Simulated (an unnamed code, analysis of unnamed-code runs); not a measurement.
**C_i (4-fold void) in MgB2C2 (Pnnm), charge 0**

Wanted: the geometry of C_i (4-fold void) at charge 0 in MgB2C2 (Pnnm), and the states that it brings. We take a cell of 60 host atoms with 1 C put in.

Calculated with the unnamed code; plane-wave PAW DFT, PBEsol; relaxation and single points of a defect supercell.

### Step 1. The starting structure

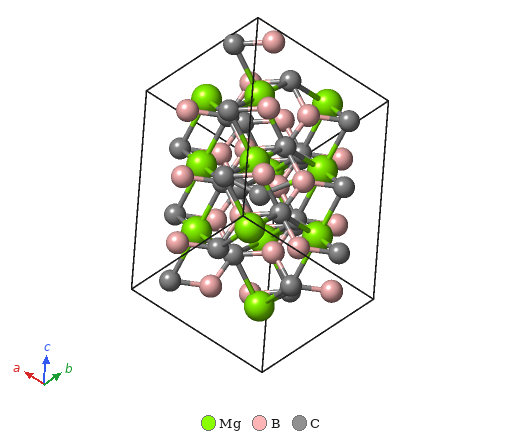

The cell as given, from a free direction (magnesium green, boron pink, carbon grey).

The cell holds 61 atoms: 12 Mg, 24 B and 25 C. Cell: a = 8.528 Å, b = 8.528 Å, c = 8.298 Å, α = 90.0°, β = 90.0°, γ = 65.6°. It derives from MgB2C2 (space group Pnnm). Nearest the centre at fractional (0.250, 0.750, 0.196): C61 at 0.00 Å, B31 at 2.07 Å, B29 at 2.07 Å, C16 at 2.07 Å, C14 at 2.07 Å, B11 at 2.38 Å, B9 at 2.38 Å, C37 at 2.51 Å.

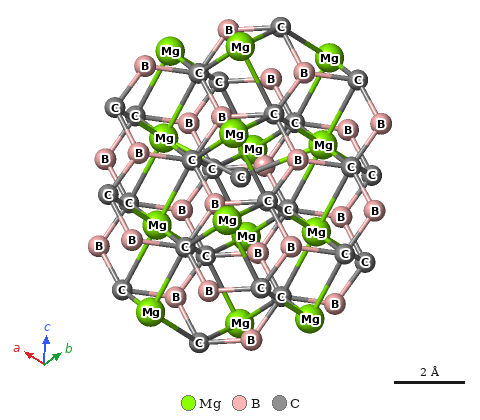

The atoms within 5 Å of the centre.

Known beforehand: the electronic dielectric constant, (10.49, 6.47, 9.36), and the static one, (15.97, 10.30, 13.23), from a response run on this crystal (DFPT, PBEsol) at that run's own cell.

The cell's shortest repeat is 8.3 Å.

The run is spin-polarised, with the moment locked to 2 μB.

### Step 2. Relaxing the atoms, PBEsol

Random displacements of about 0.05 Å break the site symmetry at the start, so that the relaxation can reach a distorted minimum if there is one. Forces are taken at the zone centre alone. The moment is locked at 2 μB to get this spin state; other moments, where tried, are runs of their own.

File q0_M2.relax_smeared/input.yaml:

```yaml
crystal:
  lattice:
    - [4.61713647, 7.17054466, 0.0]
    - [-4.61713647, 7.17054466, 0.0]
    - [0.0, 0.0, 8.29776874]
  atoms:
    - { symbol: Mg, position: [0.0, 0.5, 0.16666667] }
    - { symbol: Mg, position: [0.5, 0.0, 0.16666667] }
    - { symbol: Mg, position: [0.0, 0.0, 0.0] }
    - { symbol: Mg, position: [0.5, 0.5, 0.0] }
    - { symbol: B, position: [0.30686821, 0.42273103, 0.16666667] }
    - { symbol: B, position: [0.80686821, 0.92273103, 0.16666667] }
    - { symbol: B, position: [0.19313179, 0.07726897, 0.16666667] }
    - { symbol: B, position: [0.69313179, 0.57726897, 0.16666667] }
    - { symbol: B, position: [0.42273103, 0.80686821, 0.0] }
    - { symbol: B, position: [0.92273103, 0.30686821, 0.0] }
    - { symbol: B, position: [0.07726897, 0.69313179, 0.0] }
    - { symbol: B, position: [0.57726897, 0.19313179, 0.0] }
    - { symbol: C, position: [0.002565, 0.21825059, 0.16666667] }
    - { symbol: C, position: [0.502565, 0.71825059, 0.16666667] }
    - { symbol: C, position: [0.497435, 0.28174941, 0.16666667] }
    - { symbol: C, position: [0.997435, 0.78174941, 0.16666667] }
    - { symbol: C, position: [0.21825059, 0.502565, 0.0] }
    - { symbol: C, position: [0.71825059, 0.002565, 0.0] }
    - { symbol: C, position: [0.28174941, 0.997435, 0.0] }
    - { symbol: C, position: [0.78174941, 0.497435, 0.0] }
    - { symbol: Mg, position: [0.0, 0.5, 0.5] }
    - { symbol: Mg, position: [0.5, 0.0, 0.5] }
    - { symbol: Mg, position: [0.0, 0.0, 0.33333333] }
    - { symbol: Mg, position: [0.5, 0.5, 0.33333333] }
    - { symbol: B, position: [0.30686821, 0.42273103, 0.5] }
    - { symbol: B, position: [0.80686821, 0.92273103, 0.5] }
    - { symbol: B, position: [0.19313179, 0.07726897, 0.5] }
    - { symbol: B, position: [0.69313179, 0.57726897, 0.5] }
    - { symbol: B, position: [0.42273103, 0.80686821, 0.33333333] }
    - { symbol: B, position: [0.92273103, 0.30686821, 0.33333333] }
    - { symbol: B, position: [0.07726897, 0.69313179, 0.33333333] }
    - { symbol: B, position: [0.57726897, 0.19313179, 0.33333333] }
    - { symbol: C, position: [0.002565, 0.21825059, 0.5] }
    - { symbol: C, position: [0.502565, 0.71825059, 0.5] }
    - { symbol: C, position: [0.497435, 0.28174941, 0.5] }
    - { symbol: C, position: [0.997435, 0.78174941, 0.5] }
    - { symbol: C, position: [0.21825059, 0.502565, 0.33333333] }
    - { symbol: C, position: [0.71825059, 0.002565, 0.33333333] }
    - { symbol: C, position: [0.28174941, 0.997435, 0.33333333] }
    - { symbol: C, position: [0.78174941, 0.497435, 0.33333333] }
    - { symbol: Mg, position: [0.0, 0.5, 0.83333333] }
    - { symbol: Mg, position: [0.5, 0.0, 0.83333333] }
    - { symbol: Mg, position: [0.0, 0.0, 0.66666667] }
    - { symbol: Mg, position: [0.5, 0.5, 0.66666667] }
    - { symbol: B, position: [0.30686821, 0.42273103, 0.83333333] }
    - { symbol: B, position: [0.80686821, 0.92273103, 0.83333333] }
    - { symbol: B, position: [0.19313179, 0.07726897, 0.83333333] }
    - { symbol: B, position: [0.69313179, 0.57726897, 0.83333333] }
    - { symbol: B, position: [0.42273103, 0.80686821, 0.66666667] }
    - { symbol: B, position: [0.92273103, 0.30686821, 0.66666667] }
    - { symbol: B, position: [0.07726897, 0.69313179, 0.66666667] }
    - { symbol: B, position: [0.57726897, 0.19313179, 0.66666667] }
    - { symbol: C, position: [0.002565, 0.21825059, 0.83333333] }
    - { symbol: C, position: [0.502565, 0.71825059, 0.83333333] }
    - { symbol: C, position: [0.497435, 0.28174941, 0.83333333] }
    - { symbol: C, position: [0.997435, 0.78174941, 0.83333333] }
    - { symbol: C, position: [0.21825059, 0.502565, 0.66666667] }
    - { symbol: C, position: [0.71825059, 0.002565, 0.66666667] }
    - { symbol: C, position: [0.28174941, 0.997435, 0.66666667] }
    - { symbol: C, position: [0.78174941, 0.497435, 0.66666667] }
    - { symbol: C, position: [0.25, 0.75, 0.196341] }
  host:
    repeats: [1, 1, 3]
    atoms:
      - { symbol: Mg, position: [0.0, 0.5, 0.5] }
      - { symbol: Mg, position: [0.5, 0.0, 0.5] }
      # ... 18 more atoms of the perfect host
basis:
  ecutwfc: 420
  xc_grid: 2
hamiltonian:
  xc: pbesol
  pseudopotentials: { kind: paw, paw: { folder: soft_1 }, xc_functional: pbe }
kpoints:
  mp_grid: { grid: [1, 1, 1] }
magnetization:
  spin_polarized: true
  initial_magnetization: 2
  spin_locking: { lock_magnetization: hard }
scf:
  occupations: { method: fermi_dirac, width: 0.01 }
  max_iter: 100
output:
  forces: true
  charged_corrections:
    epsilon: [10.49, 6.47, 9.36]
    static_epsilon: [15.97, 10.3, 13.23]
    defect_position: [0.25, 0.75, 0.196341]
relax:
  f_tol: 0.01
  max_steps: 80
  random_displacement: { amplitude: 0.05, seed: 1052 }
checkpoint:
  write: "../q0_M2.relax_smeared.run"
  compress: false
  write_wavefunctions: true
  write_every: 100000
```

On the command line:

```console
dft run input.yaml --threads 4 --pin off --max-ram 7536MiB --backend cpu --events-out ev --progress --plain --runs-dir out
```

Numbers of over 12 decimals in the logs are rounded to 6 here.

The log of the run:

```text
[... repeated set-up lines and file paths are left out, and long positions are rounded to six places ...]
Engine: dft, aarch64-unknown-linux-gnu
Pseudopotentials: kind: paw
Pseudopotential: Mg, paw, valence charge 10, recommended cutoff 420 eV (normal), soft_1/Mg.paw
Pseudopotential: B, paw, valence charge 3, recommended cutoff 420 eV (normal), soft_1/B.paw
Pseudopotential: C, paw, valence charge 4, recommended cutoff 420 eV (normal), soft_1/C.paw
Functional definition: PBEsol
  exchange = pbesol_x
  correlation = pbesol_c
Crystal: 61 atoms, lattice volume = 549.435 Å³
Basis set: ecut = 420 eV, 10723 PW (Γ), exchange–correlation on 120×120×120 points (8 copies of the dense FFT grid, shifted against one another)
Bands: 208, of which v1, the nominal top of the filled ones, is band 146 counted from 1 (145 counted from 0)
Symmetry: 1 space group operations
k-points: 1
Non-local potential: Mg, projectors of the file, l = 0: 3, l = 1: 2, l = 2: 1
Non-local potential: B, projectors of the file, l = 0: 2, l = 1: 2, l = 2: 1
Non-local potential: C, projectors of the file, l = 0: 2, l = 1: 2, l = 2: 1
PAW form: soft (Blöchl's): semilocal exchange-correlation on the pseudo side does not see the compensation charge
PAW frozen core: Mg, regenerated for the run's functional, and the local potential with it (the file was generated under x = pbe(κ = 0.804, μ = 0.219515), c = pbe(β = 0.066725))
PAW frozen core: B, regenerated for the run's functional, and the local potential with it (the file was generated under x = pbe(κ = 0.804, μ = 0.219515), c = pbe(β = 0.066725))
PAW frozen core: C, regenerated for the run's functional, and the local potential with it (the file was generated under x = pbe(κ = 0.804, μ = 0.219515), c = pbe(β = 0.066725))
PAW one-centre angular grid: Mg, 110 points (default); XC on 64 Gauss nodes
PAW one-centre angular grid: B, 110 points (default); XC on 64 Gauss nodes
PAW one-centre angular grid: C, 110 points (default); XC on 64 Gauss nodes
Initial density: superposition of atomic densities (chi_scale 0.1, normalization cell, long waves kept (reshape's long-wave potential 0.11 eV rms))
Starting moments: Σ|m| = 2 μB on 61 of 61 sites
Initial wavefunctions: pseudopotential atomic-orbital guess
Functional: x = pbesol(κ = 0.804, μ = 0.123457), c = pbesol(β = 0.046)
SCF iter   1: F=—  HF=-32804.557983 eV  |F-HF|=—  |Δ(HF+E_count)|=         —  Δρ=5.73e-2 (↑5.40e-2 ↓5.73e-2)  dr2=9.24e1  dr2_m=9.06e-2  M=2.000 μB ∫|m|=2.001 μB  β_m=0.30  ethr=3.10e-3  ⟨swp⟩=7.0  Hψ=1927  notcnv=0  defer=7
preconditioner: auto → Resta (q_TF=auto, 2.455 Å⁻¹)  ε∞=3.9  [insulator: Δε(μ)=0.269 eV  Ē_g=13.005 eV  σ=0.010 eV  W_gap=1.00  n_scr=148 (ndim 8)  ℏωp=22.2 eV  f_vac=0.000  D(μ)=0.00/eV (n_scr^D=0)  ε∞_Penn≈3.9]
spin=Collinear: Resta preconditioning applied to the charge; magnetization (m = ρ↑ − ρ↓) channel mixes plain (no charge-response kernel on spin).
SCF iter   2: F=—  HF=-32787.362779 eV  |F-HF|=—  |Δ(HF+E_count)|=    1.72e1  Δρ=3.63e-2 (↑3.63e-2 ↓3.61e-2)  dr2=3.22e1  dr2_m=3.43e-1  M=2.000 μB ∫|m|=2.011 μB  β_m=0.48  ethr=3.10e-3  ⟨swp⟩=3.0  Hψ=678  notcnv=0  defer=111
SCF iter   3: F=—  HF=-32778.148823 eV  |F-HF|=—  |Δ(HF+E_count)|=    9.21e0  Δρ=1.93e-2 (↑1.93e-2 ↓1.44e-2)  dr2=1.23e1  dr2_m=1.20e-1  M=2.000 μB ∫|m|=2.040 μB  β_m=0.46  ethr=3.10e-3  ⟨swp⟩=3.0  Hψ=692  notcnv=0  defer=112
SCF iter   4: F=—  HF=-32776.542928 eV  |F-HF|=—  |Δ(HF+E_count)|=    1.61e0  Δρ=7.29e-3 (↑7.29e-3 ↓5.17e-3)  dr2=1.01e0  dr2_m=3.50e-2  M=2.000 μB ∫|m|=2.093 μB  β_m=0.55  ethr=3.10e-3  ⟨swp⟩=3.5  Hψ=715  notcnv=0  defer=110
SCF iter   5: F=—  HF=-32776.352727 eV  |F-HF|=—  |Δ(HF+E_count)|=   1.90e-1  Δρ=2.63e-3 (↑2.63e-3 ↓1.61e-3)  dr2=1.07e-1  dr2_m=9.01e-3  M=2.000 μB ∫|m|=2.122 μB  β_m=0.78  ethr=3.45e-4  ⟨swp⟩=3.0  Hψ=583  notcnv=0  defer=110
SCF iter   6: F=—  HF=-32776.355308 eV  |F-HF|=—  |Δ(HF+E_count)|=   2.58e-3  Δρ=6.46e-4 (↑6.46e-4 ↓5.65e-4)  dr2=1.02e-2  dr2_m=4.76e-4  M=2.000 μB ∫|m|=2.146 μB  β_m=0.78  ethr=3.68e-5  ⟨swp⟩=2.5  Hψ=477  notcnv=0  defer=110
SCF iter   7: F=—  HF=-32776.355790 eV  |F-HF|=—  |Δ(HF+E_count)|=   4.82e-4  Δρ=1.91e-4 (↑1.91e-4 ↓1.62e-4)  dr2=6.18e-4  dr2_m=1.70e-5  M=2.000 μB ∫|m|=2.154 μB  β_m=0.80  ethr=3.48e-6  ⟨swp⟩=2.5  Hψ=513  notcnv=0  defer=110
SCF iter   8: F=—  HF=-32776.356141 eV  |F-HF|=—  |Δ(HF+E_count)|=   3.51e-4  Δρ=7.71e-5 (↑7.71e-5 ↓6.46e-5)  dr2=1.14e-4  dr2_m=4.17e-6  M=2.000 μB ∫|m|=2.154 μB  β_m=0.90  ethr=2.12e-7  ⟨swp⟩=2.0  Hψ=573  notcnv=0  defer=110
SCF iter   9: F=—  HF=-32776.356184 eV  |F-HF|=—  |Δ(HF+E_count)|=   4.29e-5  Δρ=2.98e-5 (↑2.98e-5 ↓2.02e-5)  dr2=1.94e-5  dr2_m=1.17e-6  M=2.000 μB ∫|m|=2.154 μB  β_m=0.87  ethr=3.91e-8  ⟨swp⟩=2.0  Hψ=497  notcnv=0  defer=110
SCF iter  10: F=—  HF=-32776.356183 eV  |F-HF|=—  |Δ(HF+E_count)|=   3.20e-7  Δρ=1.43e-5 (↑1.43e-5 ↓6.81e-6)  dr2=2.53e-6  dr2_m=3.43e-7  M=2.000 μB ∫|m|=2.154 μB  β_m=0.89  ethr=6.66e-9  ⟨swp⟩=2.0  Hψ=467  notcnv=0  defer=110
SCF iter  11: F=-32776.356183 eV  HF=-32776.356183 eV  |F-HF|=1.50e-7  |Δ(HF+E_count)|=   1.60e-7  Δρ=4.55e-6 (↑4.55e-6 ↓2.92e-6)  dr2=2.43e-7  dr2_m=3.67e-8  M=2.000 μB ∫|m|=2.154 μB  ethr=8.56e-10  ⟨swp⟩=3.0  Hψ=912  notcnv=0
SCF 1 converged in 11 iterations: F = -32776.356183 eV  dr2 = 2.43e-7
  greatest PAW one-centre occupation: 1.000 electrons in one spin orbital (limit 2), on the Mg atom at site 20 (counted from 0), in its partial waves of l = 0
relax step   1: F+E_penalty+E_count = -32776.35618327 eV  Δ(F+E_penalty+E_count) = +0.000e0 eV  max|allowed force component| = 2.881e0 eV/Å  Δτ_max = 0.0000 Å  (11 SCF iters, dr2 threshold 2.50e-6 eV, accepted)
[... the SCF cycles and remarks between the steps are left out from here to the last step ...]
relax step   2: F+E_penalty+E_count = -32778.06339694 eV  Δ(F+E_penalty+E_count) = -1.707e0 eV  max|allowed force component| = 1.342e0 eV/Å  Δτ_max = 0.1255 Å  (6 SCF iters, dr2 threshold 1.00e-4 eV, accepted)
relax step   3: F+E_penalty+E_count = -32778.80992957 eV  Δ(F+E_penalty+E_count) = -7.465e-1 eV  max|allowed force component| = 1.433e0 eV/Å  Δτ_max = 0.2000 Å  (7 SCF iters, dr2 threshold 1.00e-4 eV, accepted)
relax step   4: F+E_penalty+E_count = -32779.30108740 eV  Δ(F+E_penalty+E_count) = -4.912e-1 eV  max|allowed force component| = 1.760e0 eV/Å  Δτ_max = 0.1945 Å  (6 SCF iters, dr2 threshold 1.00e-4 eV, accepted)
relax step   5: F+E_penalty+E_count = -32779.70284599 eV  Δ(F+E_penalty+E_count) = -4.018e-1 eV  max|allowed force component| = 7.905e-1 eV/Å  Δτ_max = 0.1933 Å  (6 SCF iters, dr2 threshold 1.00e-4 eV, accepted)
relax step   6: F+E_penalty+E_count = -32780.00904247 eV  Δ(F+E_penalty+E_count) = -3.062e-1 eV  max|allowed force component| = 1.632e0 eV/Å  Δτ_max = 0.1960 Å  (6 SCF iters, dr2 threshold 1.00e-4 eV, accepted)
relax step   7: F+E_penalty+E_count = -32780.35440225 eV  Δ(F+E_penalty+E_count) = -3.454e-1 eV  max|allowed force component| = 5.146e-1 eV/Å  Δτ_max = 0.2000 Å  (7 SCF iters, dr2 threshold 1.00e-4 eV, accepted)
relax step   8: F+E_penalty+E_count = -32780.50703894 eV  Δ(F+E_penalty+E_count) = -1.526e-1 eV  max|allowed force component| = 6.904e-1 eV/Å  Δτ_max = 0.2000 Å  (7 SCF iters, dr2 threshold 2.63e-5 eV, accepted)
relax step   9: F+E_penalty+E_count = -32780.51219536 eV  Δ(F+E_penalty+E_count) = -5.156e-3 eV  max|allowed force component| = 4.252e-1 eV/Å  Δτ_max = 0.1215 Å  (6 SCF iters, dr2 threshold 4.74e-5 eV, accepted)
relax step  10: F+E_penalty+E_count = -32780.57171769 eV  Δ(F+E_penalty+E_count) = -5.952e-2 eV  max|allowed force component| = 9.820e-2 eV/Å  Δτ_max = 0.0442 Å  (5 SCF iters, dr2 threshold 6.86e-5 eV, accepted)
relax step  11: F+E_penalty+E_count = -32780.57439119 eV  Δ(F+E_penalty+E_count) = -2.674e-3 eV  max|allowed force component| = 4.616e-2 eV/Å  Δτ_max = 0.0125 Å  (6 SCF iters, dr2 threshold 6.03e-7 eV, accepted)
relax step  12: F+E_penalty+E_count = -32780.57511758 eV  Δ(F+E_penalty+E_count) = -7.264e-4 eV  max|allowed force component| = 1.308e-2 eV/Å  Δτ_max = 0.0060 Å  (6 SCF iters, dr2 threshold 1.33e-7 eV, accepted)
SCF iter   1: F=—  HF=-32780.574963 eV  |F-HF|=—  |Δ(HF+E_count)|=         —  Δρ=5.35e-5 (↑4.77e-5 ↓5.35e-5)  dr2=5.75e-5  dr2_m=5.18e-7  M=2.000 μB ∫|m|=2.141 μB  β_m=0.30  ethr=1.07e-7  ⟨swp⟩=4.0  Hψ=889  notcnv=0  defer=111
SCF iter   2: F=—  HF=-32780.575158 eV  |F-HF|=—  |Δ(HF+E_count)|=   1.95e-4  Δρ=3.59e-5 (↑3.29e-5 ↓3.59e-5)  dr2=2.40e-5  dr2_m=2.27e-7  M=2.000 μB ∫|m|=2.141 μB  β_m=0.58  ethr=1.97e-8  ⟨swp⟩=1.0  Hψ=480  notcnv=0  defer=111
SCF iter   3: F=—  HF=-32780.575151 eV  |F-HF|=—  |Δ(HF+E_count)|=   7.21e-6  Δρ=6.29e-6 (↑5.13e-6 ↓6.29e-6)  dr2=6.43e-7  dr2_m=1.14e-8  M=2.000 μB ∫|m|=2.141 μB  β_m=0.59  ethr=8.22e-9  ⟨swp⟩=2.0  Hψ=501  notcnv=0  defer=111
iter 4 did not close the SCF: its close was put off for a magnetic moment that had not settled (scf_convergence_deferred on its scf_iter line)
SCF iter   4: F=-32780.575151 eV  HF=-32780.575151 eV  |F-HF|=1.73e-8  |Δ(HF+E_count)|=   1.01e-7  Δρ=1.84e-6 (↑1.83e-6 ↓1.84e-6)  dr2=6.50e-8  dr2_m=7.16e-10  M=2.000 μB ∫|m|=2.141 μB  β_m=0.69  ethr=3.42e-11  ⟨swp⟩=4.0  Hψ=1262  notcnv=0
SCF iter   5: F=-32780.575151 eV  HF=-32780.575151 eV  |F-HF|=2.04e-9  |Δ(HF+E_count)|=   1.04e-9  Δρ=5.39e-7 (↑5.39e-7 ↓5.13e-7)  dr2=6.95e-9  dr2_m=8.39e-11  M=2.000 μB ∫|m|=2.141 μB  ethr=2.23e-11  ⟨swp⟩=2.0  Hψ=997  notcnv=0
SCF 13 converged in 5 iterations: F = -32780.575151 eV  dr2 = 6.95e-9
relax step  13: F+E_penalty+E_count = -32780.57515116 eV  Δ(F+E_penalty+E_count) = -3.358e-5 eV  max|allowed force component| = 2.748e-3 eV/Å  Δτ_max = 0.0009 Å  (5 SCF iters, accepted)
NSCF: frozen V_eff on 1 k-points
the band table was solved once a step of the walk had ended and its energy, with any forces and stress, was formed, with the checks that follow a solve (1855 applications of the Hamiltonian). They found nothing against the state; [...]
SCF converged after 5 iterations
Magnetization: 2.0000 μB (147.0000 up, 145.0000 down)
Absolute magnetization: 2.1393 μB (∫|ρ↑−ρ↓|, with the PAW one-centre terms)
Spin contamination: 0.0042 ħ² per cell (⟨S²⟩ above its minimum at these occupations)
Per-site moments (μB) at R_I (Å): [(0.00713299, 0.870939), (0.000721301, 0.930776), (0.00831614, 0.886056), [... 58 left out ...]
Free energy (F): -32780.575151 eV
Harris-Foulkes:  -32780.575151 eV  (|F-HF|=2.04e-9)
Internal energy: -32780.575151 eV  (E = F + TS)
E sigma→0 (E₀):  -32780.575151 eV
Entropy (-TS):   -0.000000 eV (-0.000 meV/atom)
Fermi energy:    8.453569 (↑ 9.048203, ↓ 8.405890) eV
--- Per-component energies (eV) ---
  E_band       = -3612.172879
  E_kinetic    = 4254.965600
  E_local      = -23485.742309  (includes V_loc(G=0)·N_el)
  E_nonlocal   = 3120.597342
  E_hartree    = 8024.674531
  E_xc         = -2286.928389
  E_vxc        = -2805.763169  (∫ρ·V_xc dr)
  E_paw        = -7671.120695  (= ΣΔE_a)
  E_vpaw       = -745.577868  (= ΣTr[D̂ρ^β])
  E_aug_tail   = -0.000996  (compensation charges beyond the density's cutoff)
  E_ewald      = -14738.607157
  E_core_change = 1.586922  (= ΣΔE_core)
  E_smearing   = -0.000000  (= −TS)
  E_closure    = -0.000000  (closes the sum)
  Σ components = -32780.575151   (vs F -32780.575151, Δ=0.00e0)
--- Forces (eV/Å), atoms counted from 1 ---
  atom   1  Mg    -0.00274788    -0.00014125    -0.00010845
  atom   2  Mg     0.00069201     0.00037189     0.00034649
  [... 6 atoms left out ...]
  atom   9  B      0.00210409    -0.00038821     0.00002617
  [... 1 atom left out ...]
  atom  11  B      0.00127857     0.00045466    -0.00017741
  [... 2 atoms left out ...]
  atom  14  C     -0.00079234     0.00028527     0.00014097
  [... 1 atom left out ...]
  atom  16  C      0.00087559    -0.00105918     0.00041475
  [... 7 atoms left out ...]
  atom  24  Mg    -0.00055810     0.00046181     0.00174939
  [... 4 atoms left out ...]
  atom  29  B      0.00198892    -0.00030542    -0.00011316
  [... 1 atom left out ...]
  atom  31  B      0.00054397    -0.00037608    -0.00004029
  [... 5 atoms left out ...]
  atom  37  C     -0.00027676     0.00098193    -0.00151876
  [... 1 atom left out ...]
  atom  39  C     -0.00059334     0.00076016     0.00041204
  [... 21 atoms left out ...]
  atom  61  C      0.00051758    -0.00105310    -0.00053672
  max |Σ_I F_I| component: 1.55e-5 eV/Å
--- Band table (eV) ---
  k-point 0 ↑: bands = ["-66.7101", "-66.7070", "-66.6502", "-66.5931", [... 200 left out ...] "17.1313", "17.1584", "17.1939", "17.4019"]
  k-point 0 ↓: bands = ["-66.7077", "-66.7046", "-66.6501", "-66.5925", [... 200 left out ...] "17.1779", "17.1970", "17.2233", "17.4528"]
--- Relaxed structure (13 steps of the walk, 13 accepted, 0 SCFs on fresh bases) ---
  F+E_penalty+E_count = -32780.57515116 eV   max|allowed force component| = 2.748e-3 eV/Å
  atoms:
    - { symbol: Mg, position: [0.014859, 0.469525, 0.167257] }
    - { symbol: Mg, position: [0.492141, 0.013914, 0.167253] }
    [... 6 atoms left out ...]
    - { symbol: B, position: [0.428447, 0.810236, 0.000862] }
    [... 1 atom left out ...]
    - { symbol: B, position: [0.084788, 0.687604, 0.003109] }
    [... 2 atoms left out ...]
    - { symbol: C, position: [0.505804, 0.721914, 0.167255] }
    [... 1 atom left out ...]
    - { symbol: C, position: [0.946003, 0.737518, 0.167250] }
    [... 7 atoms left out ...]
    - { symbol: Mg, position: [0.498221, 0.504089, 0.334228] }
    [... 4 atoms left out ...]
    - { symbol: B, position: [0.428449, 0.810239, 0.333649] }
    [... 1 atom left out ...]
    - { symbol: B, position: [0.084808, 0.687611, 0.331408] }
    [... 5 atoms left out ...]
    - { symbol: C, position: [0.224535, 0.493347, 0.333899] }
    [... 1 atom left out ...]
    - { symbol: C, position: [0.287422, 1.004499, 0.334276] }
    [... 21 atoms left out ...]
    - { symbol: C, position: [0.085569, 0.794334, 0.167261] }
```

Run time: 64 s. Hardware: 4 threads of Arm Neoverse V1, shared host; peak memory 0.97 GiB.

(Part 1 of 2 ends here.)

[Logs are printed without paths, hosts, clocks, repeated set-up lines and the standing remarks that a program may print on its own settings, such as how far it seeks lower states.]

[Hosts, paths, dates, database ids (printed as entryN), source tags and the programs' standing remarks are cut or masked in the printed files.]

[A defect's name tells the site on which it was built; relaxed atoms can leave that site.]

[For some hosts the program warned that the k-mesh of the response run may be too coarse for force constants and the static dielectric constant; such warnings are not shown here.]
